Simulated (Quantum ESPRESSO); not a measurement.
# Electron bands of CaC₂

CaC₂, orthorhombic, space group Immm (No. 71); a = 3.731 Å, b = 4.846 Å and c = 5.261 Å. The bands below were computed with PBEsol in Quantum ESPRESSO (a plane-wave cutoff of 1116 eV and 8 × 8 × 8 k-points). Dots are the computed points. Zero is the top of the valence band.

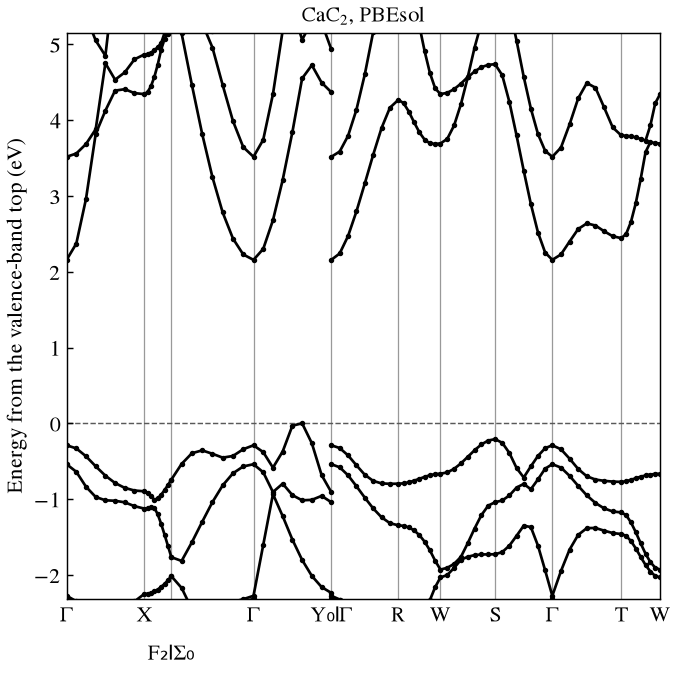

Along this path the valence-band top lies between Y₀ and Γ (about 38 % of the way from Y₀) and the conduction-band bottom at Γ. That makes an indirect gap of 2.16 eV. Vertical transitions start at 2.45 eV, at Γ. PBEsol as a rule gives too small a gap, so the measured one is probably larger. Whether CaC₂ takes this structure at room conditions isn't tested here.

Measured cost of this study's runs, whether or not they are used above (Quantum ESPRESSO's pw.x, PBEsol, CaC2, 3 atoms, cutoff 82 Ry), all on 4 MPI ranks of Arm Neoverse V1, shared host:

| run | k-mesh | wall time |
| --- | --- | --- |
| SCF | 8×8×8 | 32 s |
| bands at fixed density | – | 26 s |

Each time is that of one step. Some steps read the files of earlier runs, which need not all be listed here.

[This study's Quantum ESPRESSO runs used version 7.5.]
